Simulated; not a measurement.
# Cost against accuracy in the optics of SnO (Romarchite)

Aim: to see which settings the spectrum of SnO (Romarchite) depends on, and what each costs.

Method: DFT, PBE, plane-wave PAW, default files, scalar-relativistic, independent-particle optical response without local fields.

### Step 1. The structure

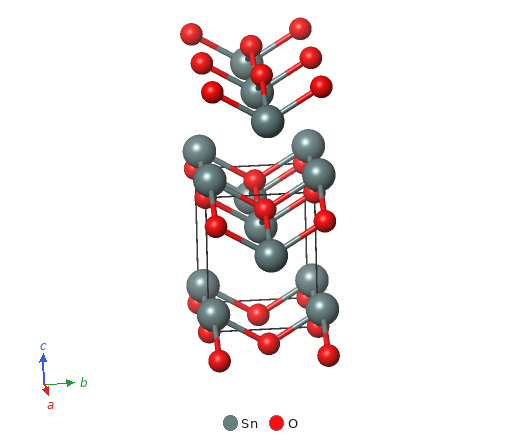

Start, viewed slightly off an axis; tin teal, oxygen red. 2×1×2 cells are drawn. Some periodic images of atoms are drawn too.

Coordinates:

```cif
data_structure
_symmetry_space_group_name_H-M 'P4/nmm:1'
_symmetry_Int_Tables_number 129
_cell_length_a 3.7986
_cell_length_b 3.7986
_cell_length_c 4.8408
_cell_angle_alpha 90.000
_cell_angle_beta 90.000
_cell_angle_gamma 90.000
_cell_volume 69.85
loop_
_atom_site_label
_atom_site_type_symbol
_atom_site_symmetry_multiplicity
_atom_site_Wyckoff_symbol
_atom_site_fract_x
_atom_site_fract_y
_atom_site_fract_z
_atom_site_occupancy
Sn1 Sn 2 c 0.00000 0.50000 0.76310 1
O1 O 2 a 0.50000 0.50000 0.00000 1
```

### Step 2. Spectrum

The spectrum is a sum over vertical transitions between filled and empty bands at the fixed density, so many empty bands are needed.

input.yaml

```yaml
crystal:
  lattice:
    - [3.7986, 0.0, 0.0]
    - [0.0, 3.7986, 0.0]
    - [0.0, 0.0, 4.8408]
  atoms:
    - { symbol: Sn, position: [0.0, 0.5, 0.7631] }
    - { symbol: Sn, position: [0.5, 0.0, 0.2369] }
    - { symbol: O, position: [0.5, 0.5, 0.0] }
    - { symbol: O, position: [0.0, 0.0, 0.0] }
kpoints:
  mp_grid: { grid: [8, 8, 6] }
scf:
  occupations: { method: fermi_dirac, width: 0.05 }
hamiltonian:
  xc: pbe
  pseudopotentials: { kind: paw }
output:
  optics:
    e_range: [0, 20]
    de: 0.05
    sigma: 0.1
    drude_damping: 0.03
    nscf_kmesh: { grid: [10, 10, 8] }
    bands: { spectra_wanted_up_to: 20 }
```

On the command line:

```sh
dft run input.yaml --threads 4 --pin off --max-ram 8192MiB --backend cpu --events-out ev --progress --plain --runs-dir out
```

Numbers of over 12 decimals in the logs are rounded to 6 here.

The program printed:

```text
[...]
Crystal: 4 atoms, lattice volume = 69.850 Å³
Basis set: ecut = 420 eV, 1361 PW (Γ)
Bands: 24, of which v1, the nominal top of the filled ones, is band 20 counted from 1 (19 counted from 0)
[...]
Space group: P4/nmm (ITA 129), of the structure as read, at distance tolerance 4.1e-5 Å
k-points: 60 of 384
[...]
preconditioner: auto → Resta (q_TF=auto, 2.486 Å⁻¹)  ε∞=3.4  [insulator: Δε(μ)=0.402 eV  Ē_g=18.172 eV  σ=0.050 eV  W_gap=0.53  n_scr=18 (ndim 8)  ℏωp=28.1 eV  f_vac=0.019  D(μ)=0.15/eV (n_scr^D=0)  ε∞_Penn≈3.4]
[...]
SCF 1 converged in 10 iterations: F = -13183.346427 eV  dr2 = 3.15e-12
[...]
SCF converged after 10 iterations
Free energy (F): -13183.346427 eV
[...]
Fermi energy:    10.148787 eV
[...]
(head of the table of spectra)
# intraband_term = drude
# n_periodic_directions = 3
# eps1_interband_at_0(xx yy zz xy xz yz) = 8.779044 8.779044 7.174330 0.000000 0.000000 0.000000
# eps1_interband_at_0_completed(xx yy zz) = 8.865634 8.865634 7.264984
# k_sum = mesh_cells
# eps2_relative_error = 0.0003
# drude_weight_relative_error = 0.0058
# eps1_interband_at_0_relative_error = 0.0037
# f_sum_interband_n_eff(xx yy zz) = 27.698906 27.698906 27.215973
# f_sum_interband_n_eff_momentum_only(xx yy zz) = 17.257591 17.257591 17.164377
# fermi_ev = 10.185590
# fermi_mp_grid = 10 10 8
# fermi_mp_shift = 0 0 0
# occupation_method = fermi_dirac
# smearing_width_ev = 5e-2
# drude_damping_ev = 3e-2
# drude_plasma_energy_squared_ev2(xx yy zz xy xz yz) = 0.226216 0.226216 0.167078 0.000000 0.000000 0.000000
# drude_plasma_energy_ev(xx yy zz) = 0.475621 0.475621 0.408751
# f_sum_intraband_n_eff(xx yy zz) = 0.011460 0.011460 0.008464
# f_sum_n_eff(xx yy zz) = 27.710365 27.710365 27.224437 of n_electrons = 40.000000
```

Run time: 60 s. Hardware: 4 threads of Intel Xeon Platinum 8488C (Sapphire Rapids), shared host; peak memory 1.6 GiB; 3.9 min of CPU time.

Read-outs, printed or worked out from the files:

```
main peak of the optical conductivity above 1 eV, first axis : 3.155 eV
Drude plasma energy, first axis                              : 0.4756 eV
bands summed                                                 : 60
spectra valid up to                                          : 29.30 eV
program's estimate of the k-sum error in Im epsilon          : 0.03 %
electrons in the f-sum                                       : 27.71
```

The Im ε has structure finer than the step of the table below, so its rows give means over 2 eV, whole bins alone (the curve runs from 0.3 to 20 eV). Peaks (eV: height): E ∥ x or y 3.1: 18.4; E ∥ z 2.9: 5.85, 4.8: 14.4, 6.9: 7.55.

Table of Im ε by photon energy; means over each step:

| photon energy (eV) | E ∥ x or y | E ∥ z |
| --- | --- | --- |
| 2 | 3.62 | 1.62 |
| 4 | 10.7 | 9.19 |
| 6 | 4.21 | 5.30 |
| 8 | 3.71 | 2.95 |
| 10 | 2.58 | 2.21 |
| 12 | 1.32 | 1.88 |
| 14 | 0.870 | 0.966 |
| 16 | 1.28 | 0.720 |
| 18 | 0.725 | 0.484 |

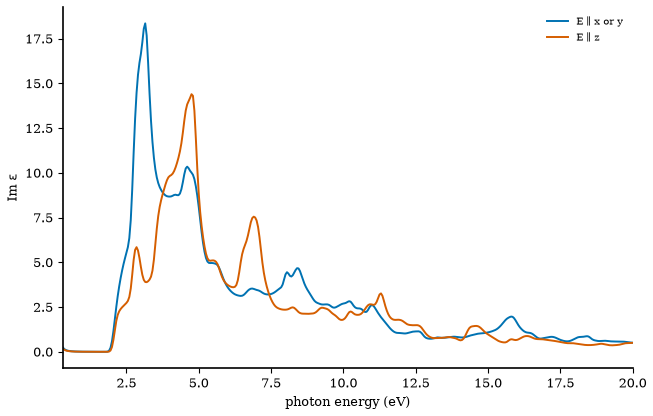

Im ε against photon energy.

### Step 3. Functional LDA

The cell stays as it is, so only the potential changes with the functional.

This step: DFT, LDA, plane-wave PAW, default files, scalar-relativistic, independent-particle optical response without local fields.

Edit input.yaml of step 2 so:

```diff
@@ -15,3 +15,3 @@
 hamiltonian:
-  xc: pbe
+  xc: lda
   pseudopotentials: { kind: paw }
```

The program printed:

```text
[...]
Crystal: 4 atoms, lattice volume = 69.850 Å³
Basis set: ecut = 420 eV, 1361 PW (Γ)
Bands: 24, of which v1, the nominal top of the filled ones, is band 20 counted from 1 (19 counted from 0)
[...]
k-points: 60 of 384
[...]
SCF 1 converged in 10 iterations: F = -12869.800919 eV  dr2 = 7.42e-13
[...]
SCF converged after 10 iterations
Free energy (F): -12869.800919 eV
[...]
Fermi energy:    9.708479 eV
[...]
(head of the table of spectra)
# intraband_term = drude
# n_periodic_directions = 3
[...]
# eps1_interband_at_0_completed(xx yy zz) = 8.927720 8.927720 7.434023
# k_sum = mesh_cells
# eps2_relative_error = 0.0008
# drude_weight_relative_error = 0.0082
# eps1_interband_at_0_relative_error = 0.0037
# f_sum_interband_n_eff(xx yy zz) = 27.790485 27.790485 27.302506
# f_sum_interband_n_eff_momentum_only(xx yy zz) = 17.364145 17.364145 17.274476
# fermi_ev = 9.746934
# fermi_mp_grid = 10 10 8
# fermi_mp_shift = 0 0 0
# occupation_method = fermi_dirac
# smearing_width_ev = 5e-2
# drude_damping_ev = 3e-2
[...]
# drude_plasma_energy_ev(xx yy zz) = 0.362269 0.362269 0.309885
# f_sum_intraband_n_eff(xx yy zz) = 0.006648 0.006648 0.004865
# f_sum_n_eff(xx yy zz) = 27.797133 27.797133 27.307370 of n_electrons = 40.000000
```

Run time: 33 s. Hardware: 4 threads; peak memory 1.6 GiB; 2.1 min of CPU time.

Numbers from this step:

| Quantity | Value |
| --- | --- |
| main peak of the optical conductivity above 1 eV, first axis | 3.138 eV |
| Drude plasma energy, first axis | 0.3623 eV |
| spectra valid up to | 29.25 eV |
| program's estimate of the k-sum error in Im epsilon | 0.08 % |
| electrons in the f-sum | 27.80 |

The Im ε, E ∥ x or y has structure finer than the step of the table below, so its rows give means over 1 eV, whole bins alone (the curve runs from 0.3 to 20 eV). Peaks (eV: height): base run 3.1: 18.4; functional LDA 3.1: 18.9.

The runs together, line E ∥ x or y. Table of Im ε, E ∥ x or y by photon energy; means over each step:

| photon energy (eV) | base run | functional LDA |
| --- | --- | --- |
| 1 | 0.0121 | 0.00702 |
| 2 | 1.73 | 1.63 |
| 3 | 13.0 | 13.0 |
| 4 | 8.99 | 9.19 |
| 5 | 7.75 | 7.91 |
| 6 | 3.85 | 3.87 |
| 7 | 3.35 | 3.55 |
| 8 | 3.99 | 4.37 |
| 9 | 3.12 | 3.00 |
| 10 | 2.61 | 2.62 |
| 11 | 2.23 | 2.17 |
| 12 | 1.13 | 1.09 |
| 13 | 0.861 | 0.820 |
| 14 | 0.840 | 0.878 |
| 15 | 1.14 | 1.28 |
| 16 | 1.52 | 1.45 |
| 17 | 0.806 | 0.769 |
| 18 | 0.729 | 0.740 |
| 19 | 0.622 | 0.597 |

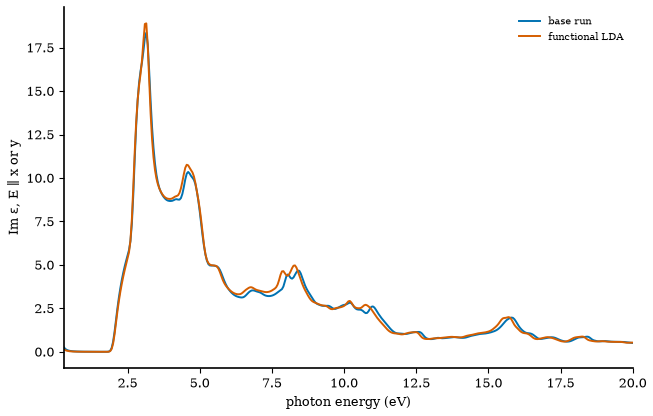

Im ε, E ∥ x or y against photon energy.

The conductivity's main peak above 1 eV goes from 3.15 to 3.14 eV and the Drude plasma energy along the first axis goes from 0.476 to 0.362 eV, in 54 % of the base run's time.

### Step 4. Functional r2SCAN

r2SCAN is a meta-GGA; through the kinetic-energy density it tends to open gaps somewhat over a GGA.

This step: DFT, r2SCAN, plane-wave PAW, default files, scalar-relativistic, independent-particle optical response without local fields.

Edit input.yaml of step 3 so:

```diff
@@ -15,3 +15,3 @@
 hamiltonian:
-  xc: lda
+  xc: r2scan
   pseudopotentials: { kind: paw }
```

The program printed:

```text
[...]
Crystal: 4 atoms, lattice volume = 69.850 Å³
Basis set: ecut = 500 eV, 1769 PW (Γ), exchange–correlation on 120×120×144 points (64 copies of the dense FFT grid, shifted against one another)
Bands: 24, of which v1, the nominal top of the filled ones, is band 20 counted from 1 (19 counted from 0)
[...]
k-points: 60 of 384
[...]
SCF 1 converged in 10 iterations: F = -13214.688996 eV  dr2 = 1.35e-12
[...]
SCF converged after 10 iterations
Free energy (F): -13214.688996 eV
[...]
Fermi energy:    10.147749 eV
[...]
(head of the table of spectra)
# intraband_term = drude
# n_periodic_directions = 3
[...]
# eps1_interband_at_0_completed(xx yy zz) = 7.851447 7.851447 6.395355
# k_sum = mesh_cells
# eps2_relative_error = 0.0009
# drude_weight_relative_error = 0.0072
# eps1_interband_at_0_relative_error = 0.0037
# f_sum_interband_n_eff(xx yy zz) = 29.459137 29.459137 28.857491
# f_sum_interband_n_eff_momentum_only(xx yy zz) = 16.635330 16.635330 16.526922
# fermi_ev = 10.190765
# fermi_mp_grid = 10 10 8
# fermi_mp_shift = 0 0 0
# occupation_method = fermi_dirac
# smearing_width_ev = 5e-2
# drude_damping_ev = 3e-2
[...]
# drude_plasma_energy_ev(xx yy zz) = 0.255348 0.255348 0.224008
# f_sum_intraband_n_eff(xx yy zz) = 0.003303 0.003303 0.002542
# f_sum_n_eff(xx yy zz) = 29.462440 29.462440 28.860033 of n_electrons = 40.000000
```

Elapsed: 50 s, on 4 threads; peak memory 1.8 GiB; 3.2 min of CPU time.

This step gave:

```
main peak of the optical conductivity above 1 eV, first axis : 3.468 eV
Drude plasma energy, first axis                              : 0.2553 eV
bands summed                                                 : 61
spectra valid up to                                          : 30.90 eV
program's estimate of the k-sum error in Im epsilon          : 0.09 %
electrons in the f-sum                                       : 29.46
```

The Im ε, E ∥ x or y has structure finer than the step of the table below, so its rows give means over 1 eV, whole bins alone (the curve runs from 0.3 to 20 eV). Peaks (eV: height): base run 3.1: 18.4; functional r2SCAN 3.5: 16.4.

The runs together, line E ∥ x or y. Im ε, E ∥ x or y against photon energy; means over each step:

| photon energy (eV) | base run | functional r2SCAN |
| --- | --- | --- |
| 1 | 0.0121 | 0.00349 |
| 2 | 1.73 | 0.321 |
| 3 | 13.0 | 9.45 |
| 4 | 8.99 | 9.71 |
| 5 | 7.75 | 8.10 |
| 6 | 3.85 | 4.40 |
| 7 | 3.35 | 2.98 |
| 8 | 3.99 | 2.91 |
| 9 | 3.12 | 3.71 |
| 10 | 2.61 | 2.58 |
| 11 | 2.23 | 2.41 |
| 12 | 1.13 | 1.83 |
| 13 | 0.861 | 1.03 |
| 14 | 0.840 | 0.699 |
| 15 | 1.14 | 0.791 |
| 16 | 1.52 | 1.04 |
| 17 | 0.806 | 1.47 |
| 18 | 0.729 | 0.815 |
| 19 | 0.622 | 0.703 |

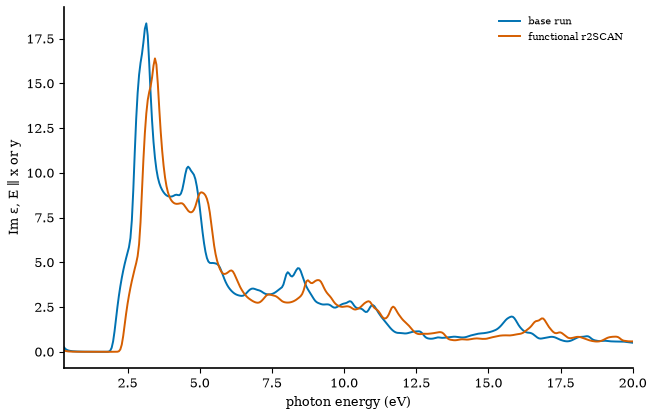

Im ε, E ∥ x or y, plotted against photon energy.

The conductivity's main peak above 1 eV goes from 3.15 to 3.47 eV and the Drude plasma energy along the first axis goes from 0.476 to 0.255 eV, at about the same cost.

(Continued in part 2 of 2.)

[Logs are printed without paths, hosts, clocks, repeated set-up lines and the standing remarks that a program may print on its own settings, such as how far it seeks lower states.]

[Hosts, paths, dates, database ids (printed as entryN), source tags and the programs' standing remarks are cut or masked in the printed files.]
